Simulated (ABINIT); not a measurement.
# CaF2 (Fluorite): G0W0 in ABINIT against the wavefunction cutoff in GW, part 2 of 2

Aim: move the wavefunction cutoff in GW of a G0W0 run on CaF2 (Fluorite) over a wide range.

ABINIT 10.8.3; PBE and many-body steps on it, plane waves. Known limits of the many-body steps: not at the basis limit; coarse k mesh.

So far. Step 2 (Screening, 4×4×4 mesh, 78 bands, screening to 163.3 eV): Local fields lower ε∞ by 8 %. On a Γ-centred mesh this coarse the value itself is usually too large, while a short band sum pulls it down. Step 5 (18 Ha): The gap on the mesh goes from 7.33 eV to 10.08 eV, a correction of +2.75 eV.

### Step 6. Screening, 4×4×4 mesh, 78 bands, screening to 163.3 eV

This step: RPA screening on PBE, plane waves, norm-conserving pseudopotentials.

File run.abi:

```
acell 3*1.0 Angstrom
rprim 
  0.000000000000 2.731000000000 2.731000000000
  2.731000000000 0.000000000000 2.731000000000
  2.731000000000 2.731000000000 -0.000000000000
ntypat 2
znucl 20 9
natom 3
typat 1 2 2
xred 
  0.000000000000 0.000000000000 0.000000000000
  0.250000000000 0.250000000000 0.250000000000
  0.750000000000 0.750000000000 0.750000000000
pp_dirpath "pseudos"
pseudos "Ca.upf, F.upf"
ecut 36
ngkpt 4 4 4
nshiftk 1
shiftk 0 0 0
kptopt 1
chksymbreak 0
istwfk *1
occopt 1
irdwfk 1
optdriver 3
nband 78
ecuteps 6
inclvkb 2
awtr 1
symchi 1
ecutwfn 27
indata_prefix "in"
outdata_prefix "out"
tmpdata_prefix "tmp"
```

Launch:

```bash
$ OMP_NUM_THREADS=1 mpirun -n 8 abinit run.abi > log
```

The log of the run:

```text
.Version 10.8.3 of ABINIT. v10.8.2 released Aug 2026.

 Symmetries : space group Fm -3 m (#225); Bravais cF (face-center cubic)
[... echo of the input left out ...]
== DATASET  1 ==================================================================
-   mpi_nproc: 8, omp_nthreads: 1 (-1 if OMP is not activated)

--- !DatasetInfo
iteration_state: {dtset: 1, }
dimensions: {natom: 3, nkpt: 8, mband: 78, nsppol: 1, nspinor: 1, nspden: 1, mpw: 1859, }
cutoff_energies: {ecut:  27.0, pawecutdg:  -1.0, }
[...]
--------------------------------------------------------------------------------
[... chi0 elements left out ...]
 For q-point:  0.000010 0.000020 0.000030
  dielectric constant =   2.1791
  dielectric constant without local fields =   2.3573

  Average fulfillment of the sum rule on Im[epsilon] for q-point    1 :     54.07  [%]
[... wings left out ...]
  q-point number  2        q = ( 0.250000, 0.000000, 0.000000) [r.l.u.]
--------------------------------------------------------------------------------
[... chi0 elements left out ...]
  Average fulfillment of the sum rule on Im[epsilon] for q-point    2 :     66.33  [%]

 [... 6 further q-points ...]
```

Elapsed: 6.2 s, on 8 MPI ranks of Arm Neoverse V2, shared host; peak memory 0.93 GiB.

Numbers from this step:

* ε∞ with local fields, on this mesh, along the program's q direction: 2.179
* the same without local fields: 2.357
* plasma frequency: 28.50 eV
* plane waves in the screening matrix: 181

### Step 7. 27 Ha

This step: G0W0 on PBE, plane waves, norm-conserving pseudopotentials.

Edit run.abi of step 6 so:

```diff
@@ -24,8 +24,17 @@
 irdwfk 1
-optdriver 3
+optdriver 4
 nband 78
+gwcalctyp 0
+ecutsigx 27
+symsigma 1
+nkptgw 2
+kptgw 
+  0.5000000000 0.5000000000 0.0000000000
+  0.0000000000 0.0000000000 0.0000000000
+bdgw 
+  10 14
+  10 15
 ecuteps 6
-inclvkb 2
-awtr 1
-symchi 1
+irdscr 1
+ppmodel 1
 ecutwfn 27
```

The log of the run:

```text
.Version 10.8.3 of ABINIT. v10.8.2 released Aug 2026.

 Symmetries : space group Fm -3 m (#225); Bravais cF (face-center cubic)
[... echo of the input left out ...]
== DATASET  1 ==================================================================
-   mpi_nproc: 8, omp_nthreads: 1 (-1 if OMP is not activated)

--- !DatasetInfo
iteration_state: {dtset: 1, }
dimensions: {natom: 3, nkpt: 8, mband: 78, nsppol: 1, nspinor: 1, nspden: 1, mpw: 1859, }
cutoff_energies: {ecut:  27.0, pawecutdg:  -1.0, }
[...]
Band     E0 <VxcDFT>   SigX SigC(E0)      Z dSigC/dE  Sig(E)    E-E0       E
[...]
14  10.399 -14.765  -7.256  -3.676   0.876  -0.141 -11.406   3.358  13.758
       15  10.399 -14.765  -7.256  -3.676   0.876  -0.141 -11.406   3.358  13.758

== END DATASET(S) ==============================================================
================================================================================

 -outvars: echo values of variables after computation  --------
           etotal      0.0000000000E+00
            nband          78
             nkpt           8
          spgroup         225
 [... the other variables as echoed above ...]

 Calculation completed.
```

Elapsed: 3.4 s, on 8 MPI ranks; peak memory 0.93 GiB; 27 s of CPU time.

This step gave:

```yaml
g0w0_gap_on_the_points_computed: 10.20 eV
starting_gap_on_the_mesh: 7.332 eV
k_of_the_valence_top: 0.5, 0.5, 0
k_of_the_conduction_bottom: 0, 0, 0
least_direct_g0w0_gap_on_the_computed_points: 10.53 eV
```

Against the run before, the gap moves by +0.117 eV.

### Step 8. Screening, 4×4×4 mesh, 78 bands, screening to 163.3 eV

This step: RPA screening on PBE, plane waves, norm-conserving pseudopotentials.

Edit run.abi of step 7 so:

```diff
@@ -24,18 +24,8 @@
 irdwfk 1
-optdriver 4
+optdriver 3
 nband 78
-gwcalctyp 0
-ecutsigx 27
-symsigma 1
-nkptgw 2
-kptgw 
-  0.5000000000 0.5000000000 0.0000000000
-  0.0000000000 0.0000000000 0.0000000000
-bdgw 
-  10 14
-  10 15
 ecuteps 6
-irdscr 1
-ppmodel 1
-ecutwfn 27
+inclvkb 2
+awtr 1
+symchi 1
 indata_prefix "in"
```

The log of the run:

```text
.Version 10.8.3 of ABINIT. v10.8.2 released Aug 2026.

 Symmetries : space group Fm -3 m (#225); Bravais cF (face-center cubic)
[... echo of the input left out ...]
== DATASET  1 ==================================================================
-   mpi_nproc: 8, omp_nthreads: 1 (-1 if OMP is not activated)

--- !DatasetInfo
iteration_state: {dtset: 1, }
dimensions: {natom: 3, nkpt: 8, mband: 78, nsppol: 1, nspinor: 1, nspden: 1, mpw: 2874, }
cutoff_energies: {ecut:  36.0, pawecutdg:  -1.0, }
[...]
--------------------------------------------------------------------------------
[... chi0 elements left out ...]
 For q-point:  0.000010 0.000020 0.000030
  dielectric constant =   2.1772
  dielectric constant without local fields =   2.3551

  Average fulfillment of the sum rule on Im[epsilon] for q-point    1 :     54.08  [%]
[... wings left out ...]
  q-point number  2        q = ( 0.250000, 0.000000, 0.000000) [r.l.u.]
--------------------------------------------------------------------------------
[... chi0 elements left out ...]
  Average fulfillment of the sum rule on Im[epsilon] for q-point    2 :     66.34  [%]

 [... 6 further q-points ...]
```

Wall time 8.1 s (8 MPI ranks); peak memory 1.1 GiB.

Numbers from this step:

```yaml
eps_infinity_with_local_fields_on_this_mesh_along_the_program_s_q_direction: 2.177
the_same_without_local_fields: 2.355
plasma_frequency: 28.50 eV
plane_waves_in_the_screening_matrix: 181
```

### Step 9. 36 Ha

This step: G0W0 on PBE, plane waves, norm-conserving pseudopotentials.

Edit run.abi of step 8 so:

```diff
@@ -24,8 +24,17 @@
 irdwfk 1
-optdriver 3
+optdriver 4
 nband 78
+gwcalctyp 0
+ecutsigx 36
+symsigma 1
+nkptgw 2
+kptgw 
+  0.5000000000 0.5000000000 0.0000000000
+  0.0000000000 0.0000000000 0.0000000000
+bdgw 
+  10 14
+  10 15
 ecuteps 6
-inclvkb 2
-awtr 1
-symchi 1
+irdscr 1
+ppmodel 1
 indata_prefix "in"
```

The log of the run:

```text
.Version 10.8.3 of ABINIT. v10.8.2 released Aug 2026.

 Symmetries : space group Fm -3 m (#225); Bravais cF (face-center cubic)
[... echo of the input left out ...]
== DATASET  1 ==================================================================
-   mpi_nproc: 8, omp_nthreads: 1 (-1 if OMP is not activated)

--- !DatasetInfo
iteration_state: {dtset: 1, }
dimensions: {natom: 3, nkpt: 8, mband: 78, nsppol: 1, nspinor: 1, nspden: 1, mpw: 2874, }
cutoff_energies: {ecut:  36.0, pawecutdg:  -1.0, }
[...]
Band     E0 <VxcDFT>   SigX SigC(E0)      Z dSigC/dE  Sig(E)    E-E0       E
[...]
14  10.399 -14.763  -7.258  -3.676   0.876  -0.141 -11.408   3.355  13.755
       15  10.399 -14.763  -7.258  -3.676   0.876  -0.141 -11.408   3.355  13.755

== END DATASET(S) ==============================================================
================================================================================

 -outvars: echo values of variables after computation  --------
           etotal      0.0000000000E+00
            nband          78
             nkpt           8
          spgroup         225
 [... the other variables as echoed above ...]

 Calculation completed.
```

It took 3.7 s on 8 MPI ranks; peak memory 1.1 GiB.

This step gave:

| Item | Value |
| --- | --- |
| G0W0 gap on the points computed | 10.23 eV |
| starting gap on the mesh | 7.332 eV |
| k of the valence top | 0.5, 0.5, 0 |
| k of the conduction bottom | 0, 0, 0 |
| least direct G0W0 gap on the computed points | 10.55 eV |

Against the run before, the gap moves by +0.030 eV.

### Step 10. The runs together

Times are wall times on 8 MPI ranks of Arm Neoverse V2, shared host, good to a factor of about two. A run's time includes the screening step that it read.

```
    run   mesh  bands  screening cutoff (eV)  DFT gap (eV)  gap on the mesh (eV)  direct (eV)  ε∞ used   time
10.8 Ha  4×4×4     78                  163.3         7.332                 9.817       10.095     2.30  7.2 s
  18 Ha  4×4×4     78                  163.3         7.332                10.083       10.415     2.20  9.8 s
  27 Ha  4×4×4     78                  163.3         7.332                10.200       10.527     2.18  9.6 s
  36 Ha  4×4×4     78                  163.3         7.332                10.230       10.555     2.18   12 s
```

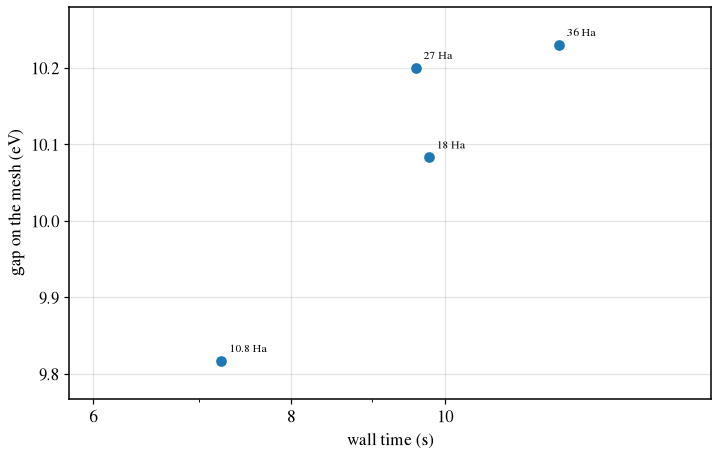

Result against wall time.

### Step 11. Results

* 10.8 Ha: 9.817 eV
* 18 Ha: 10.083 eV
* 27 Ha: 10.200 eV
* 36 Ha: 10.230 eV
* known limits: not at the basis limit; coarse k mesh

In words: The setting moved: wavefunction cutoff in GW. From 10.8 Ha to 36 Ha the gap moves by +0.41 eV. The last step still moves it by +0.030 eV. Bands and screening cutoff are coupled, so a series along one setting does not show full convergence. The exchange cutoff follows the wavefunction cutoff here. Bands and cutoff are finite, so the gap is not at the basis limit. The miss can reach some tenths of an eV and take either sign; the mesh is an error of its own. In the G0W0 runs levels were corrected at 2 k points alone, so a gap called «on the mesh» is the least over those, and an edge elsewhere would be missed. The 4×4×4 mesh is coarse for this cell, which bears on the long-range parts of exchange and screening.

[Paths, hosts, dates, memory and timing lines, banners, echoed tables and standing remarks are left out of the program output.]

[Logs are printed without paths, hosts, clocks, repeated set-up lines and the standing remarks that a program may print on its own settings, such as how far it seeks lower states.]

[Runs of the session that timed out or met a known fault of the program may be left out.]

[Hosts, paths, dates, database ids (printed as entryN), source tags and the programs' standing remarks are cut or masked in the printed files.]

[G0W0 gaps are taken among the corrected bands and points alone; a level outside them can change the order at an edge.]

[Where the unnamed code stands beside ABINIT at settings called matched, ABINIT's density can come from a denser mesh and the files from another edition; pairs whose starting gaps differed by over 0.03 eV were left out, so agreement reads better than it is.]
